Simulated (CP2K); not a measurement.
# PBE0/TZV2P-MOLOPT-PBE0-GTH (core potential) run of C3H6O (SMILES CC(C)=O)

What is the energy change on altering one bond length of C3H6O at PBE0/TZV2P-MOLOPT-PBE0-GTH (core potential)? 

Program for the calculation: CP2K 2026.2.

1 further run of the same task is left out (set aside as unsound or not needed).

**Experimental background.**

From NIST CCCBDB, for the gas: dipole moment 2.88 D.

The runs below are set against these values where they give the same quantity.

## 1. The structure to begin with

The species is C3H6O (10 atoms), meant as a singlet with charge 0. As SMILES, `CC(C)=O`. The shape is that of a PBE0-D4/def2-TZVP optimisation.

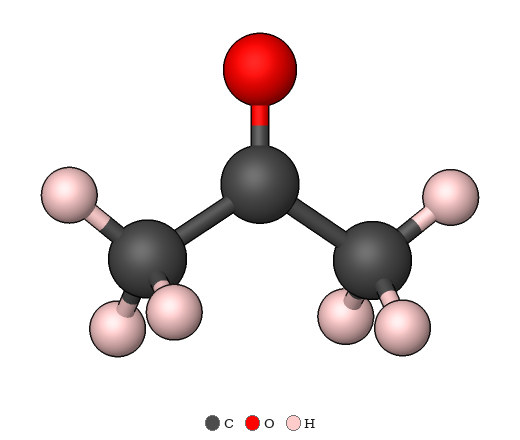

The structure, seen from a chosen angle (carbon dark grey, oxygen red, hydrogen pink).

## 2. The energy at PBE0/TZV2P-MOLOPT-PBE0-GTH (core potential)

File molecule.xyz:

```xyz
10

C     -0.763500     0.843700    -0.605500
C      0.498000     0.046700    -0.400600
C      0.525100    -0.866200     0.797100
O      1.435000     0.134800    -1.154100
H     -1.637300     0.186500    -0.611300
H     -0.898500     1.540800     0.227000
H     -0.707800     1.399400    -1.539600
H     -0.233900    -1.646100     0.683600
H      1.506700    -1.325600     0.895800
H      0.276100    -0.314000     1.707400
```

File job.inp:

```
&GLOBAL
 PROJECT_NAME job
 RUN_TYPE ENERGY
 PRINT_LEVEL MEDIUM
&END GLOBAL
&FORCE_EVAL
 METHOD Quickstep
 &DFT
  BASIS_SET_FILE_NAME BASIS_MOLOPT_UZH
  BASIS_SET_FILE_NAME BASIS_ADMM_UZH
  POTENTIAL_FILE_NAME POTENTIAL_UZH
  &QS
   METHOD GPW
   EPS_DEFAULT 1.0E-10
  &END QS
  &MGRID
   CUTOFF 400
   REL_CUTOFF 50
   NGRIDS 4
  &END MGRID
  &POISSON
   PERIODIC NONE
   POISSON_SOLVER MULTIPOLE
  &END POISSON
  &SCF
   SCF_GUESS ATOMIC
   EPS_SCF 1.0E-06
   MAX_SCF 40
   &OT
    MINIMIZER CG
    PRECONDITIONER FULL_SINGLE_INVERSE
   &END OT
   &OUTER_SCF
    EPS_SCF 1.0E-06
    MAX_SCF 5
   &END OUTER_SCF
  &END SCF
  &XC
   &XC_FUNCTIONAL
    &PBE
     SCALE_X 0.75
     SCALE_C 1.0
    &END PBE
   &END XC_FUNCTIONAL
   &HF
    FRACTION 0.25
    &SCREENING
     EPS_SCHWARZ 1.0E-09
    &END SCREENING
    &MEMORY
     MAX_MEMORY 1050
    &END MEMORY
   &END HF
  &END XC
  &AUXILIARY_DENSITY_MATRIX_METHOD
   ADMM_TYPE ADMMS
   EXCH_CORRECTION_FUNC PBEX
  &END AUXILIARY_DENSITY_MATRIX_METHOD
  &PRINT
   &MOMENTS
    PERIODIC F
    REFERENCE COM
    MAX_MOMENT 1
   &END MOMENTS
   &MO_CUBES
    NLUMO 3
    NHOMO -1
    WRITE_CUBE F
   &END MO_CUBES
   &HIRSHFELD OFF
   &END HIRSHFELD
  &END PRINT
 &END DFT
 &SUBSYS
  &CELL
   ABC 10.1 10.2 10.2
   PERIODIC NONE
  &END CELL
  &TOPOLOGY
   COORD_FILE_NAME molecule.xyz
   COORD_FILE_FORMAT XYZ
   &CENTER_COORDINATES
   &END CENTER_COORDINATES
  &END TOPOLOGY
  &KIND C
   BASIS_SET ORB TZV2P-MOLOPT-PBE0-GTH-q4
   BASIS_SET AUX_FIT admm-tzp-q4
   POTENTIAL GTH-PBE0-q4
  &END KIND
  &KIND O
   BASIS_SET ORB TZV2P-MOLOPT-PBE0-GTH-q6
   BASIS_SET AUX_FIT admm-tzp-q6
   POTENTIAL GTH-PBE0-q6
  &END KIND
  &KIND H
   BASIS_SET ORB TZV2P-MOLOPT-PBE0-GTH-q1
   BASIS_SET AUX_FIT admm-tzp-q1
   POTENTIAL GTH-PBE0-q1
  &END KIND
 &END SUBSYS
&END FORCE_EVAL
```

Run with:

```sh
OMP_NUM_THREADS=1 cp2k.psmp -i job.inp > job.out 2>&1
```

Log:

```text
CP2K| version string:                                       CP2K version 2026.2
[...]
 GLOBAL| Method name                                                        CP2K
[...]
 GLOBAL| Run type                                                         ENERGY
[...]
 DFT| Spin restricted Kohn-Sham (RKS) calculation                            RKS
 DFT| Multiplicity                                                             1
[...]
 DFT| Charge                                                                   0
[...]
 FUNCTIONAL| PBE:
 QS| Method:                                                                 GPW
[...]
 QS| Density cutoff [a.u.]:                                                200.0
[...]
 QS| Relative density cutoff [a.u.]:                                        25.0
[...]
                             - Atoms:                                         10
[...]
                             - Spherical basis functions:                    200
[...]
 Number of electrons:                                                         24
[...]
     1 OT CG       0.80E-01    3.5     0.12392804       -33.5370663128 -3.35E+01
[...]
    25 OT CG       0.93E-01    2.2     0.00000098       -36.6578933238 -2.39E-10
  *** SCF run converged in    25 steps ***
[...]
  Overlap energy of the core charge distribution:               0.00000267655711
  Self energy of the core charge distribution:                -89.41258814244273
  Core Hamiltonian energy:                                     27.27581085081198
  Hartree energy:                                              36.35280216929204
  Exchange-correlation energy:                                 -8.37527651378529
  Hartree-Fock Exchange energy:                                -2.49864436427020
  Total energy:                                               -36.65789332383709
[...]
                     Mulliken Population Analysis
 #  Atom  Element  Kind  Atomic population                           Net charge
       1     C        1          4.165812                             -0.165812
       2     C        1          3.832188                              0.167812
       3     C        1          4.165856                             -0.165856
       4     O        2          6.260941                             -0.260941
       5     H        3          0.936984                              0.063016
       6     H        3          0.934235                              0.065765
       7     H        3          0.916380                              0.083620
       8     H        3          0.934134                              0.065866
       9     H        3          0.916428                              0.083572
      10     H        3          0.937041                              0.062959
 # Total charge                             24.000000                  0.000000
[...]
  Dipole moment [Debye]
    X= -0.2391988E+01 Y= -0.2235569E+00 Z=  0.1923880E+01  Total=      3.0778068
[...]
 HOMO - LUMO gap [eV] :    6.831750
 ENERGY| Total FORCE_EVAL ( QS ) energy [hartree]            -36.657893323837087
[...]
```

Wall time 92 s (1 thread of Arm Neoverse V2, shared host); peak memory 0.98 GiB.

## 3. The distorted shape

File molecule.xyz:

```xyz
10

C     -1.141923     1.082783    -0.666966
C      0.498000     0.046700    -0.400600
C      0.525100    -0.866200     0.797100
O      1.435000     0.134800    -1.154100
H     -2.015723     0.425583    -0.672766
H     -1.276923     1.779883     0.165534
H     -1.086223     1.638483    -1.601066
H     -0.233900    -1.646100     0.683600
H      1.506700    -1.325600     0.895800
H      0.276100    -0.314000     1.707400
```

File molecule.inp:

```
&GLOBAL
  PROJECT_NAME molecule
  RUN_TYPE ENERGY
  PRINT_LEVEL MEDIUM
&END

&FORCE_EVAL
  METHOD QS
  &DFT
    BASIS_SET_FILE_NAME BASIS_MOLOPT_UZH
    BASIS_SET_FILE_NAME BASIS_ADMM_UZH
    POTENTIAL_FILE_NAME POTENTIAL_UZH
    CHARGE 0
    MULTIPLICITY 1
    &QS
      METHOD GPW
      EPS_DEFAULT 1.0E-10
    &END
    # plane-wave cutoff in Ry
    &MGRID
      CUTOFF 400
      REL_CUTOFF 50
      NGRIDS 4
    &END
    &POISSON
      PERIODIC NONE
      POISSON_SOLVER MULTIPOLE
    &END
    &SCF
      SCF_GUESS ATOMIC
      EPS_SCF 1.0E-06
      MAX_SCF 100
      ADDED_MOS 10
      &DIAGONALIZATION
        ALGORITHM STANDARD
      &END
      &MIXING
        METHOD DIRECT_P_MIXING
        ALPHA 0.4
      &END
    &END
    &XC
      &XC_FUNCTIONAL
        &PBE
          SCALE_X 0.75
          SCALE_C 1.0
        &END
      &END
      &HF
        FRACTION 0.25
        &SCREENING
          EPS_SCHWARZ 1.0E-09
          SCREEN_ON_INITIAL_P F
        &END
        &INTERACTION_POTENTIAL
          POTENTIAL_TYPE COULOMB
        &END
        &MEMORY
          MAX_MEMORY 1050
        &END
      &END
    &END
    &AUXILIARY_DENSITY_MATRIX_METHOD
      ADMM_TYPE ADMMS
      EXCH_CORRECTION_FUNC PBEX
    &END
    &PRINT
      &MOMENTS
        PERIODIC F
        REFERENCE COM
        MAX_MOMENT 1
      &END
      &MO ON
        ENERGIES T
        OCCUPATION_NUMBERS T
        NDIGITS 6
        &EACH
          QS_SCF 0
        &END
        ADD_LAST NUMERIC
      &END
      &HIRSHFELD OFF
      &END
    &END
  &END
  # atoms, cell and kinds
  &SUBSYS
    # box in angstrom
    &CELL
      ABC [angstrom] 10.5 10.4 10.3
      PERIODIC NONE
    &END
    &TOPOLOGY
      COORD_FILE_NAME molecule.xyz
      COORD_FILE_FORMAT XYZ
      &CENTER_COORDINATES
      &END
    &END
    &KIND C
      BASIS_SET ORB TZV2P-MOLOPT-PBE0-GTH-q4
      BASIS_SET AUX_FIT admm-tzp-q4
      POTENTIAL GTH-PBE0-q4
    &END
    &KIND O
      BASIS_SET ORB TZV2P-MOLOPT-PBE0-GTH-q6
      BASIS_SET AUX_FIT admm-tzp-q6
      POTENTIAL GTH-PBE0-q6
    &END
    &KIND H
      BASIS_SET ORB TZV2P-MOLOPT-PBE0-GTH-q1
      BASIS_SET AUX_FIT admm-tzp-q1
      POTENTIAL GTH-PBE0-q1
    &END
  &END
&END
```

Run with:

```sh
OMP_NUM_THREADS=1 cp2k.psmp molecule.inp > molecule.out
```

Log:

```text
CP2K| version string:                                       CP2K version 2026.2
[...]
 GLOBAL| Method name                                                        CP2K
[...]
 GLOBAL| Run type                                                         ENERGY
[...]
 DFT| Spin restricted Kohn-Sham (RKS) calculation                            RKS
 DFT| Multiplicity                                                             1
[...]
 DFT| Charge                                                                   0
[...]
 FUNCTIONAL| PBE:
 QS| Method:                                                                 GPW
[...]
 QS| Density cutoff [a.u.]:                                                200.0
[...]
 QS| Relative density cutoff [a.u.]:                                        25.0
[...]
                             - Atoms:                                         10
[...]
                             - Spherical basis functions:                    200
[...]
 Number of electrons:                                                         24
[...]
     1 P_Mix/Diag. 0.40E+00    3.5     2.01836914       -32.9632037316 -3.30E+01
[...]
    17 DIIS/Diag.  0.59E-06    2.3     0.00000048       -36.6095652445 -4.27E-12
  *** SCF run converged in    17 steps ***
[...]
  Overlap energy of the core charge distribution:               0.00000265810430
  Self energy of the core charge distribution:                -89.41258814244273
  Core Hamiltonian energy:                                     26.85615321083455
  Hartree energy:                                              36.67660196712890
  Exchange-correlation energy:                                 -8.27001364629763
  Hartree-Fock Exchange energy:                                -2.45972129184626
  Total energy:                                               -36.60956524451888
[...]
                     Mulliken Population Analysis
 #  Atom  Element  Kind  Atomic population                           Net charge
       1     C        1          4.216464                             -0.216464
       2     C        1          3.882228                              0.117772
       3     C        1          4.140108                             -0.140108
       4     O        2          6.206022                             -0.206022
       5     H        3          0.934645                              0.065355
       6     H        3          0.933463                              0.066537
       7     H        3          0.919440                              0.080560
       8     H        3          0.925435                              0.074565
       9     H        3          0.914691                              0.085309
      10     H        3          0.927504                              0.072496
 # Total charge                             24.000000                 -0.000000
[...]
  Dipole moment [Debye]
    X= -0.1698278E+01 Y= -0.6650947E+00 Z=  0.2028615E+01  Total=      2.7279620
 ENERGY| Total FORCE_EVAL ( QS ) energy [hartree]            -36.609565244518876
[...]
```

Run time: 41 s. Hardware: 1 thread of Arm Neoverse V2, shared host; peak memory 1 GiB.

## 4. What came out

Level: PBE0/TZV2P-MOLOPT-PBE0-GTH (core potential).

| quantity | value |
| --- | --- |
| first shape: total energy | -36.65789 Eh |
| first shape: dipole moment | 3.08 D |
| first shape: HOMO energy | -7.13 eV |
| first shape: LUMO energy | -0.29 eV |
| first shape: HOMO–LUMO gap | 6.83 eV |
| distorted shape: total energy | -36.60957 Eh |
| distorted shape: dipole moment | 2.73 D |
| distorted shape: HOMO energy | -7.04 eV |
| distorted shape: LUMO energy | -0.54 eV |
| distorted shape: HOMO–LUMO gap | 6.51 eV |
| energy change with the C1–C2 bond stretched from 1.506 to 1.958 Å | 1.315 eV |

What this shows: With the C1–C2 bond stretched from 1.506 to 1.958 Å the energy rises by 1.32 eV (30 kcal/mol). Experiment gives 2.88 D for the dipole moment (NIST CCCBDB), so the computed value is 0.20 D (7 %) too high.
